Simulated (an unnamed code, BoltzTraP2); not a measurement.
# Band extrema and thermoelectric coefficients of NaCoO2, part 2 of 4

How do electrons and holes move in NaCoO2? Find the band edges, their curvature and the transport coefficients against doping.

unnamed code; DFT PBEsol, scalar-relativistic, plane waves, PAW.

So far, gap on the ground-state mesh (eV): step 2 (a first look on a coarse mesh) 0.639; step 3 (relaxing cell and atoms) 0.910.

## (4) Relaxation

Band edges move by tens of meV for each per cent of volume, so cell and ions are relaxed before anything is read from the bands.

input.yaml

```yaml
crystal:
  lattice:
    - [1.4364440261, 0.8293313451, 5.2580198891]
    - [-1.4364440261, 0.8293313451, 5.2580198891]
    - [0.0, -1.6586626903, 5.2580198891]
  atoms:
    - { symbol: Na, position: [0.8303787558, 0.8303787558, 0.8303787558] }
    - { symbol: Co, position: [0.0008842174, 0.0008842174, 0.0008842174] }
    - { symbol: O, position: [0.6054928623, 0.6054928623, 0.6054928623] }
    - { symbol: O, position: [0.3956001645, 0.3956001645, 0.3956001645] }
kpoints:
  mp_grid: { grid: [12, 12, 12] }
hamiltonian:
  xc: pbesol
scf:
  occupations: { method: gaussian, width: 0.02 }
output:
  forces: true
  stress: true
  eigenvalues: true
  write_density: true
  write_potential: true
  elf: true
  volumetric_format: npy
relax:
  adjacent_minimum: "off"
  f_tol: 0.005
  max_steps: 80
  cell: { stress_tol: 0.05 }
```

Launch:

```sh
$ dft run input.yaml --threads 2 --pin off --max-ram 5120MiB --backend cpu --events-out ev --progress --plain --runs-dir out
```

Numbers of over 12 decimals in the logs are rounded to 6 here.

Output:

```text
[...]
Crystal: 4 atoms, lattice volume = 37.583 Å³
Basis set: ecut = 420 eV, 743 PW (Γ), FFT grids on a1−a2, a2, −a2+a3, exchange–correlation on 40×80×40 points (8 copies of the dense FFT grid, shifted against one another)
Bands: 23, of which v1, the nominal top of the filled ones, is band 19 counted from 1 (18 counted from 0)
Symmetry: 6 space group operations
[...]
k-points: 189 of 1728 (time reversal used)
[...]
SCF iter   1: F=—  HF=-7690.785801 eV  |F-HF|=—  |Δ(HF+E_count)|=         —  Δρ=1.70e-2  dr2=7.84e-2  ethr=1.77e-3  ⟨swp⟩=5.3  Hψ=16922  notcnv=0
[...]
SCF iter   9: F=-7690.763455 eV  HF=-7690.763455 eV  |F-HF|=1.67e-9  |Δ(HF+E_count)|=   4.30e-9  Δρ=3.48e-6  dr2=3.26e-9  ethr=1.41e-10  ⟨swp⟩=6.2  Hψ=25115  notcnv=0
SCF 1 converged in 9 iterations: F = -7690.763455 eV  dr2 = 3.26e-9
[...]
relax step   1: F+E_penalty+E_count = -7690.76345499 eV  Δ(F+E_penalty+E_count) = +0.000e0 eV  max|allowed force component| = 2.811e-3 eV/Å  Δτ_max = 0.0000 Å  P = -0.010 GPa  Ω = 37.583 Å³  (9 SCF iters, dr2 threshold 1.00e-7 eV, accepted)
[...]
SCF iter   6: F=-7690.763455 eV  HF=-7690.763455 eV  |F-HF|=3.46e-11  |Δ(HF+E_count)|=  2.82e-11  Δρ=3.52e-7  dr2=3.91e-11  ethr=1.00e-12  ⟨swp⟩=4.9  Hψ=21203  notcnv=0
SCF 2 converged in 6 iterations: F = -7690.763455 eV  dr2 = 3.91e-11
relax step   2: F+E_penalty+E_count = -7690.76345499 eV  Δ(F+E_penalty+E_count) = -2.089e-9 eV  max|allowed force component| = 2.787e-3 eV/Å  Δτ_max = 0.0000 Å  P = -0.010 GPa  Ω = 37.583 Å³  stress off target by 1.83e-2 GPa  SCF on the basis re-selected at this cell (its energy is not comparable with the rows above)  (6 SCF iters)
basis re-selected at this cell: Δ(F+E_penalty+E_count) = -2.089e-9 eV, ΔP = -0.000 GPa vs the last step (what re-selecting the basis moved, of the pressure what is left beyond the Pulay correction that the steps carried, after the strain that the cell walked since its last selection, with what the two solves' SCF thresholds leave and, on support functions, any second-order correction that the steps lacked; it is no m [...]
SCF converged after 6 iterations
Free energy (F): -7690.763455 eV
[...]
Internal energy: -7690.763455 eV  (E = F + TS)
E sigma→0 (E₀):  -7690.763455 eV
Fermi energy:    11.445538 eV
[...]
--- Forces (eV/Å), atoms counted from 1 ---
  atom   1  Na     0.00000000     0.00000000    -0.00013543
  atom   2  Co     0.00000000     0.00000000    -0.00243042
  atom   3  O      0.00000000     0.00000000    -0.00021743
  atom   4  O     -0.00000000    -0.00000000     0.00278771
  max |Σ_I F_I| component: 4.43e-6 eV/Å
--- Stress (GPa, compression-positive) ---
       -0.018275      -0.000000      -0.000000
       -0.000000      -0.018275      -0.000000
       -0.000000      -0.000000       0.005888
  P = ⅓ Tr σ = -0.0102 GPa (-0.102 kbar)
--- Band table (eV; the first three rows and the last of 189) ---
  k-point 0: bands = [... 15 lower, 8.6757, 9.7969, 9.7969, 10.7148, 13.0801, 13.0801, 14.3176, 19.0906]
  k-point 1: bands = [... 15 lower, 8.4962, 9.9397, 10.0087, 10.7472, 12.8738, 13.0281, 14.6153, 19.4165]
  k-point 2: bands = [... 15 lower, 8.6613, 10.0551, 10.3353, 10.8027, 12.4651, 12.9162, 15.3145, 20.1817]
  k-point 188: bands = [... 15 lower, 8.7028, 9.7954, 9.7954, 10.9438, 13.0517, 13.0517, 15.8817, 17.8512]
--- Relaxed structure (1 steps of the walk, 1 accepted, 1 SCFs on fresh bases) ---
[...]
cell:  # Å, volume = 37.5829 Å³
    - [1.436444, 0.829331, 5.258020]
    - [-1.436444, 0.829331, 5.258020]
    - [0.0, -1.658663, 5.258020]
  atoms:
    - { symbol: Na, position: [0.830379, 0.830379, 0.830379] }
    - { symbol: Co, position: [0.000884217, 0.000884217, 0.000884217] }
    - { symbol: O, position: [0.605493, 0.605493, 0.6054928623] }
    - { symbol: O, position: [0.395600, 0.395600, 0.395600] }
```

Elapsed: 14 s, on 2 threads of Intel Xeon Platinum 8488C (Sapphire Rapids), shared host; peak memory 0.55 GiB; 27 s of CPU time.

Little changed from the start: no atom moved by 0.005 Å and no cell edge by 0.1 %.

This step gave:

| Item | Value |
| --- | --- |
| free energy | -7690.7635 eV |
| pressure | -0.01022 GPa |
| VBM k | 0.3333, -0.5, -0.5 |
| CBM k | 0.1667, 0.4167, 0.4167 |
| gap on the ground-state mesh | 0.8306 eV |
| direct gap on the ground-state mesh | 0.8927 eV |

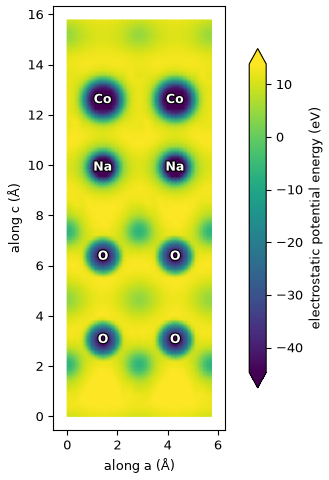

Electrostatic potential energy in the ac plane of the conventional cell at fractional y = 0.000, with atoms of Na and Co and O within 0.2 Å of it. With pseudopotentials it is smooth inside the atoms' cores, unlike the true potential. The map starts off the cell's origin, so that atoms lie inside it.

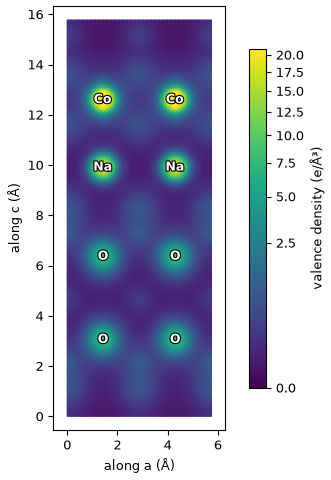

Valence density in the ac plane of the conventional cell at fractional y = 0.000, with atoms of Na and Co and O within 0.2 Å of it. It is the smooth field of the valence electrons, not physical close to the nuclei. The map starts off the cell's origin, so that atoms lie inside it. The colour scale is stretched toward low values.

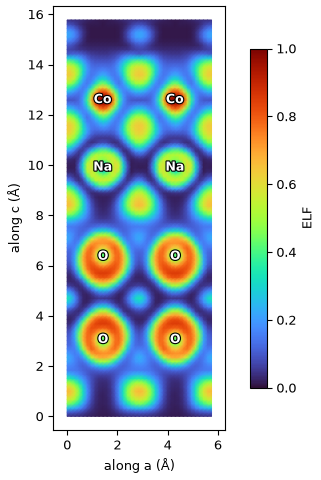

ELF in the ac plane of the conventional cell at fractional y = 0.000, with atoms of Na and Co and O within 0.2 Å of it. It is the smooth field of the valence electrons, not physical close to the nuclei. The map starts off the cell's origin, so that atoms lie inside it.

## (5) Tighter thresholds

The runs that follow take small differences, which need a base closer to rest than an ordinary relaxation gives.

Changes to input.yaml since step 4:

```diff
@@ -15,3 +15,3 @@
 scf:
-  occupations: { method: gaussian, width: 0.02 }
+  occupations: { method: fixed }
 output:
@@ -26,4 +26,4 @@
   adjacent_minimum: "off"
-  f_tol: 0.005
-  max_steps: 80
-  cell: { stress_tol: 0.05 }
+  f_tol: 0.001
+  max_steps: 60
+  cell: { stress_tol: 0.01 }
```

Output:

```text
[...]
Crystal: 4 atoms, lattice volume = 37.583 Å³
Basis set: ecut = 420 eV, 743 PW (Γ), FFT grids on a1−a2, a2, −a2+a3, exchange–correlation on 40×80×40 points (8 copies of the dense FFT grid, shifted against one another)
Bands: 23, of which v1, the nominal top of the filled ones, is band 19 counted from 1 (18 counted from 0)
Symmetry: 6 space group operations
[...]
k-points: 189 of 1728 (time reversal used)
[...]
SCF iter   1: F=—  HF=-7690.785826 eV  |F-HF|=—  |Δ(HF+E_count)|=         —  Δρ=1.70e-2  dr2=7.84e-2  ethr=1.77e-3  ⟨swp⟩=4.0  Hψ=14317  notcnv=0  defer=377
[...]
SCF iter   8: F=-7690.763455 eV  HF=-7690.763455 eV  |F-HF|=3.38e-8  |Δ(HF+E_count)|=   3.72e-9  Δρ=1.43e-5  dr2=5.17e-8  ethr=2.63e-10  ⟨swp⟩=9.0  Hψ=32120  notcnv=0
SCF 1 converged in 8 iterations: F = -7690.763455 eV  dr2 = 5.17e-8
[...]
relax step   1: F+E_penalty+E_count = -7690.76345496 eV  Δ(F+E_penalty+E_count) = +0.000e0 eV  max|allowed force component| = 2.930e-3 eV/Å  Δτ_max = 0.0000 Å  P = -0.009 GPa  Ω = 37.583 Å³  (8 SCF iters, dr2 threshold 1.00e-7 eV, accepted)
Crystal: 4 atoms, lattice volume = 37.581 Å³
[...]
SCF iter   4: F=-7690.763465 eV  HF=-7690.763465 eV  |F-HF|=4.05e-10  |Δ(HF+E_count)|=   3.59e-9  Δρ=3.58e-6  dr2=9.82e-10  ethr=2.97e-12  ⟨swp⟩=7.0  Hψ=27935  notcnv=0
SCF 2 converged in 4 iterations: F = -7690.763465 eV  dr2 = 9.82e-10
relax step   2: F+E_penalty+E_count = -7690.76346484 eV  Δ(F+E_penalty+E_count) = -9.882e-6 eV  max|allowed force component| = 1.597e-3 eV/Å  Δτ_max = 0.0001 Å  P = -0.006 GPa  Ω = 37.581 Å³  energy of the carried Pulay correction = +9.430e-6 eV  (4 SCF iters, dr2 threshold 1.13e-9 eV, accepted)
Crystal: 4 atoms, lattice volume = 37.579 Å³
[...]
SCF iter   6: F=-7690.763476 eV  HF=-7690.763476 eV  |F-HF|=5.46e-12  |Δ(HF+E_count)|=  3.18e-11  Δρ=5.56e-7  dr2=2.70e-11  ethr=1.00e-12  ⟨swp⟩=6.0  Hψ=25078  notcnv=0
SCF 3 converged in 6 iterations: F = -7690.763476 eV  dr2 = 2.70e-11
relax step   3: F+E_penalty+E_count = -7690.76347645 eV  Δ(F+E_penalty+E_count) = -1.161e-5 eV  max|allowed force component| = 2.829e-4 eV/Å  Δτ_max = 0.0001 Å  P = +0.001 GPa  Ω = 37.579 Å³  energy of the carried Pulay correction = +2.088e-5 eV  (6 SCF iters, dr2 threshold 2.54e-10 eV, accepted)
[...]
relax step   4: F+E_penalty+E_count = -7690.76345793 eV  Δ(F+E_penalty+E_count) = +1.853e-5 eV  max|allowed force component| = 2.958e-4 eV/Å  Δτ_max = 0.0000 Å  P = -0.000 GPa  Ω = 37.579 Å³  stress off target by 2.82e-2 GPa  SCF on the basis re-selected at this cell (its energy is not comparable with the rows above)  (7 SCF iters)
[...]
relax step   5: F+E_penalty+E_count = -7690.76345497 eV  Δ(F+E_penalty+E_count) = +2.959e-6 eV  max|allowed force component| = 4.637e-4 eV/Å  Δτ_max = 0.0000 Å  P = +0.002 GPa  Ω = 37.579 Å³  energy of the carried Pulay correction = -3.545e-6 eV  (5 SCF iters, dr2 threshold 1.99e-9 eV, accepted)
[...]
SCF iter   7: F=-7690.763443 eV  HF=-7690.763443 eV  |F-HF|=9.09e-13  |Δ(HF+E_count)|=    0.00e0  Δρ=4.81e-8  dr2=5.09e-13  ethr=1.00e-12  ⟨swp⟩=7.3  Hψ=21762  notcnv=0
SCF 6 converged in 7 iterations: F = -7690.763443 eV  dr2 = 5.09e-13
relax step   6: F+E_penalty+E_count = -7690.76344324 eV  Δ(F+E_penalty+E_count) = +1.173e-5 eV  max|allowed force component| = 4.748e-4 eV/Å  Δτ_max = 0.0000 Å  P = +0.002 GPa  Ω = 37.579 Å³  stress off target by 6.13e-3 GPa  SCF on the basis re-selected at this cell (its energy is not comparable with the rows above)  (7 SCF iters)
[...]
SCF converged after 7 iterations
Free energy (F): -7690.763443 eV
[...]
Internal energy: -7690.763443 eV  (E = F + TS)
E sigma→0 (E₀):  -7690.763443 eV
Fermi energy:    11.031621 eV
[...]
--- Forces (eV/Å), atoms counted from 1 ---
  atom   1  Na     0.00000000     0.00000000    -0.00012530
  atom   2  Co    -0.00000000     0.00000000    -0.00016557
  atom   3  O      0.00000000     0.00000000    -0.00018355
  atom   4  O     -0.00000000    -0.00000000     0.00047496
  max |Σ_I F_I| component: 5.31e-7 eV/Å
--- Stress (GPa, compression-positive) ---
       -0.000230       0.000000      -0.000000
        0.000000      -0.000230      -0.000000
       -0.000000      -0.000000       0.006128
  P = ⅓ Tr σ = 0.0019 GPa (0.019 kbar)
--- Band table (eV; the first three rows and the last of 189) ---
  k-point 0: bands = [... 15 lower, 8.6773, 9.7984, 9.7984, 10.7159, 13.0815, 13.0815, 14.3200, 19.0929]
  k-point 1: bands = [... 15 lower, 8.4974, 9.9411, 10.0102, 10.7483, 12.8752, 13.0295, 14.6178, 19.4189]
  k-point 2: bands = [... 15 lower, 8.6624, 10.0565, 10.3368, 10.8040, 12.4666, 12.9176, 15.3170, 20.1843]
  k-point 188: bands = [... 15 lower, 8.7044, 9.7969, 9.7969, 10.9451, 13.0531, 13.0531, 15.8841, 17.8534]
--- Relaxed structure (4 steps of the walk, 4 accepted, 2 SCFs on fresh bases) ---
[...]
cell:  # Å, volume = 37.5791 Å³
    - [1.436363, 0.829285, 5.258079]
    - [-1.436363, 0.829285, 5.258079]
    - [0, -1.658569, 5.258079]
  atoms:
    - { symbol: Na, position: [0.830379, 0.830379, 0.830379] }
    - { symbol: Co, position: [0.000879963, 0.000879963, 0.000879963] }
    - { symbol: O, position: [0.605488, 0.605488, 0.605488] }
    - { symbol: O, position: [0.395609, 0.395609, 0.395609] }
```

Run time: 35 s. Hardware: 2 threads; peak memory 0.55 GiB.

Little changed from the start: no atom moved by 0.005 Å and no cell edge by 0.1 %.

Numbers from this step:

| Quantity | Value |
| --- | --- |
| free energy | -7690.7634 eV |
| pressure | 0.001889 GPa |
| volume per atom | 9.395 Å³ |
| gap on the ground-state mesh | 0.8308 eV |

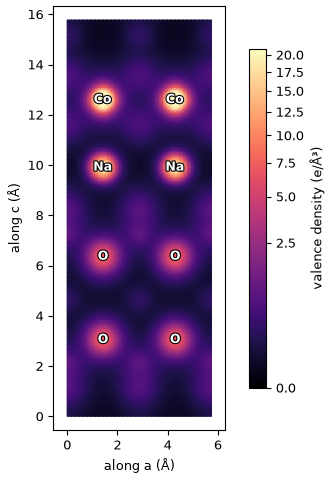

Valence density in the ac plane of the conventional cell at fractional y = 0.000, with atoms of Na and Co and O within 0.2 Å of it. It is the smooth field of the valence electrons, not physical close to the nuclei. The map starts off the cell's origin, so that atoms lie inside it. The colour scale is stretched toward low values.

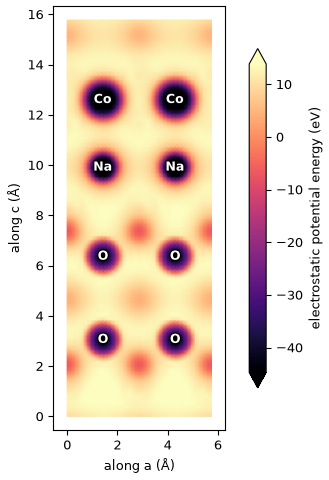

Electrostatic potential energy in the ac plane of the conventional cell at fractional y = 0.000, with atoms of Na and Co and O within 0.2 Å of it. With pseudopotentials it is smooth inside the atoms' cores, unlike the true potential. The map starts off the cell's origin, so that atoms lie inside it.

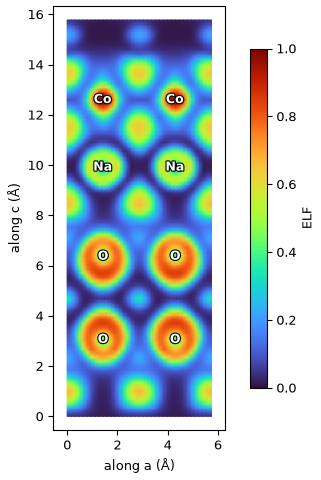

ELF in the ac plane of the conventional cell at fractional y = 0.000, with atoms of Na and Co and O within 0.2 Å of it. It is the smooth field of the valence electrons, not physical close to the nuclei. The map starts off the cell's origin, so that atoms lie inside it.

## (6) Band mesh and path

A mesh of 18×18×18 points at fixed density shows where the extrema lie and feeds the interpolation.

input.yaml

```yaml
crystal:
  lattice:
    - [1.4363629891, 0.8292845584, 5.2580791453]
    - [-1.4363629891, 0.8292845584, 5.2580791453]
    - [0.0, -1.6585691169, 5.2580791453]
  atoms:
    - { symbol: Na, position: [0.8303788645, 0.8303788645, 0.8303788645] }
    - { symbol: Co, position: [0.000879963, 0.000879963, 0.000879963] }
    - { symbol: O, position: [0.605488323, 0.605488323, 0.605488323] }
    - { symbol: O, position: [0.3956088495, 0.3956088495, 0.3956088495] }
kpoints:
  mp_grid: { grid: [12, 12, 12] }
  band_path:
    path:
      - [[0.0, 0.0, 0.0], [-0.5, -0.5, -0.5], [-0.5, -0.18324961, -0.81675039]]
      - [[-0.18324961, 0.18324961, -0.5], [0.0, 0.0, -0.5], [0.0, 0.0, 0.0], [0.0, 0.34162481, -0.34162481]]
      - [[-0.34162481, 0.0, -0.65837519], [-0.5, 0.0, -0.5], [0.0, 0.0, 0.0]]
    npoints: 8
hamiltonian:
  xc: pbesol
scf:
  occupations: { method: gaussian, width: 0.01 }
  n_extra_bands: 10
output:
  eigenvalues: true
  boltztrap: { nscf_kmesh: [18, 18, 18] }
checkpoint:
  read: start.run
  write: ck
  compress: false
  write_wavefunctions: false
  write_every: 100000
```

Output:

```text
Warning: checkpoint.read: basis.xc_grid differs: saved 2, current 1 (points along each axis for each point of the dense box; where the key is left out runs that use forces, runs that use the stress, dielectric runs by a finite field, finite-displacement phonons, runs of phonons.displacement_patterns under a GGA or a meta-GGA, phonons by method: dfpt, dielectric runs by the response, runs on support functions, runs on [...]
Warning: checkpoint.read: basis.fft_grid_basis: the saved state records [[1, -1, 0], [0, 1, 0], [0, -1, 1]]; without it this run's FFT boxes would lie on [[1, 0, -1], [0, 1, -1], [0, 0, 1]]; this run lays them on the saved basis, on which the saved density and orbitals are stored
[...]
Crystal: 4 atoms, lattice volume = 37.579 Å³
Basis set: ecut = 420 eV, 743 PW (Γ), FFT grids on a1−a2, a2, −a2+a3
Bands: 29, of which v1, the nominal top of the filled ones, is band 19 counted from 1 (18 counted from 0)
Symmetry: 6 space group operations
[...]
k-points: 189 of 1728 (time reversal used)
[...]
SCF iter   2: F=-7690.763439 eV  HF=-7690.763439 eV  |F-HF|=4.64e-11  |Δ(HF+E_count)|=   2.24e-8  Δρ=9.97e-7  dr2=2.67e-10  ethr=1.12e-12  ⟨swp⟩=4.7  Hψ=17013  notcnv=0
SCF 1 converged in 2 iterations: F = -7690.763439 eV  dr2 = 2.67e-10
[...]
NSCF: frozen V_eff on 59 k-points
[...]
SCF converged after 2 iterations
Free energy (F): -7690.763439 eV
[...]
Internal energy: -7690.763439 eV  (E = F + TS)
E sigma→0 (E₀):  -7690.763439 eV
Fermi energy:    11.447032 eV
[...]
--- Band table (eV; the first three rows and the last of 189) ---
  k-point 0: bands = [... 15 lower, 8.6772, 9.7984, 9.7984, 10.7159, 13.0815, 13.0815, 14.3200, 19.0930, ... 6 higher]
  k-point 1: bands = [... 15 lower, 8.4974, 9.9411, 10.0102, 10.7483, 12.8752, 13.0295, 14.6178, 19.4190, ... 6 higher]
  k-point 2: bands = [... 15 lower, 8.6624, 10.0565, 10.3368, 10.8040, 12.4666, 12.9176, 15.3170, 20.1843, ... 6 higher]
  k-point 188: bands = [... 15 lower, 8.7043, 9.7969, 9.7969, 10.9450, 13.0531, 13.0531, 15.8841, 17.8534, ... 6 higher]
```

Wall time 18 s (2 threads); peak memory 0.58 GiB.

Numbers from this step:

```yaml
gap_on_the_ground_state_mesh: 0.8309 eV
```

Electronic bands along the path, in eV, zero at the Fermi level of the run; v1 is the highest filled band, c1 the lowest empty one:

| point | v4 | v3 | v2 | v1 | c1 | c2 | c3 |
| --- | --- | --- | --- | --- | --- | --- | --- |
| Γ | -2.77 | -1.65 | -1.65 | -0.73 | 1.63 | 1.63 | 2.87 |
| T | -2.74 | -1.65 | -1.65 | -0.50 | 1.61 | 1.61 | 4.44 |
| H2 | -4.55 | -1.42 | -0.72 | -0.71 | 0.95 | 1.01 | 6.94 |
| jump to H0 | -4.55 | -1.42 | -0.72 | -0.71 | 0.95 | 1.01 | 6.94 |
| L | -4.15 | -1.57 | -1.07 | -0.78 | 1.22 | 1.51 | 6.18 |
| Γ | -2.77 | -1.65 | -1.65 | -0.73 | 1.63 | 1.63 | 2.87 |
| S0 | -4.52 | -1.42 | -0.73 | -0.69 | 0.94 | 1.02 | 6.98 |
| jump to S2 | -4.52 | -1.42 | -0.73 | -0.69 | 0.94 | 1.02 | 6.98 |
| F | -3.85 | -1.61 | -1.07 | -0.79 | 1.03 | 1.52 | 6.45 |
| Γ | -2.77 | -1.65 | -1.65 | -0.73 | 1.63 | 1.63 | 2.87 |

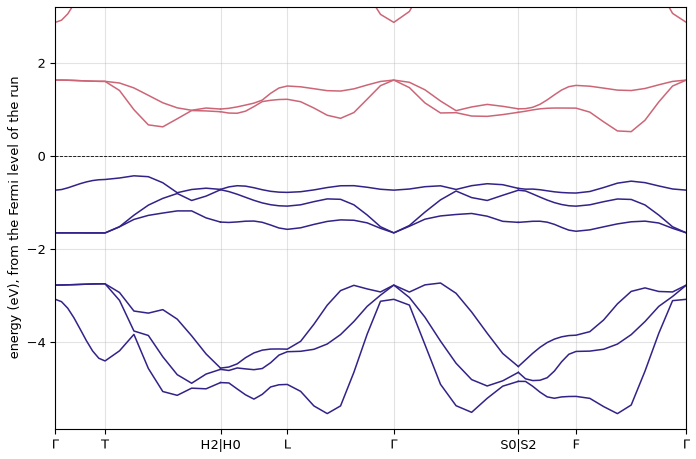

Electronic bands along the path; lines of filled and empty bands in two colours.

On this path the gap is indirect, 0.95 eV, with the valence top between T and H2 and the conduction bottom between F and Γ. The least direct gap is 1.06 eV.

## (7) Locating the extrema

An extremum need not lie on a mesh point. Small steps around each candidate give slope and curvature, and a Newton step moves towards the true extremum.

input.yaml, the sections that differ from step 6:

```yaml
kpoints:
  mp_grid: { grid: [12, 12, 12] }
output:
  eigenvalues: true
  eigenstates:
    kpoints:
      - [0.166666667, 0.444444444, 0.444444444]
      - [0.182902411, 0.4282087, 0.444444444]
      - [0.176040378, 0.453818156, 0.425697022]
      - [0.226100687, 0.503878465, 0.503878465]
      - [0.184775286, 0.439592254, 0.431188015]
      - [0.171518857, 0.426335825, 0.457700874]
      - [0.22017327, 0.474990239, 0.486470643]
      - [0.136120872, 0.390937841, 0.402418245]
      [... 49 more points cut here ...]
# crystal, hamiltonian, scf, checkpoint: as in step 6
```

Output:

```text
[...]
Crystal: 4 atoms, lattice volume = 37.579 Å³
Basis set: ecut = 420 eV, 743 PW (Γ), FFT grids on a1−a2, a2, −a2+a3
Bands: 29, of which v1, the nominal top of the filled ones, is band 19 counted from 1 (18 counted from 0)
Symmetry: 6 space group operations
[...]
k-points: 189 of 1728 (time reversal used)
[...]
SCF iter   2: F=-7690.763439 eV  HF=-7690.763439 eV  |F-HF|=4.64e-11  |Δ(HF+E_count)|=   2.24e-8  Δρ=9.97e-7  dr2=2.67e-10  ethr=1.12e-12  ⟨swp⟩=4.7  Hψ=17013  notcnv=0
SCF 1 converged in 2 iterations: F = -7690.763439 eV  dr2 = 2.67e-10
[...]
SCF converged after 2 iterations
Free energy (F): -7690.763439 eV
[...]
Internal energy: -7690.763439 eV  (E = F + TS)
E sigma→0 (E₀):  -7690.763439 eV
Fermi energy:    11.447032 eV
[...]
--- Band table (eV; the first three rows and the last of 189) ---
  k-point 0: bands = [... 15 lower, 8.6772, 9.7984, 9.7984, 10.7159, 13.0815, 13.0815, 14.3200, 19.0930, ... 6 higher]
  k-point 1: bands = [... 15 lower, 8.4974, 9.9411, 10.0102, 10.7483, 12.8752, 13.0295, 14.6178, 19.4190, ... 6 higher]
  k-point 2: bands = [... 15 lower, 8.6624, 10.0565, 10.3368, 10.8040, 12.4666, 12.9176, 15.3170, 20.1843, ... 6 higher]
  k-point 188: bands = [... 15 lower, 8.7043, 9.7969, 9.7969, 10.9450, 13.0531, 13.0531, 15.8841, 17.8534, ... 6 higher]
```

Wall time 6 s (2 threads); peak memory 0.53 GiB.

[end of part 2 of 4]

[Launcher and loader lines and one remark on files are left out of these logs.]

[Logs are printed without paths, hosts, clocks, repeated set-up lines and the standing remarks that a program may print on its own settings, such as how far it seeks lower states.]

[Hosts, paths, dates, database ids (printed as entryN), source tags and the programs' standing remarks are cut or masked in the printed files.]
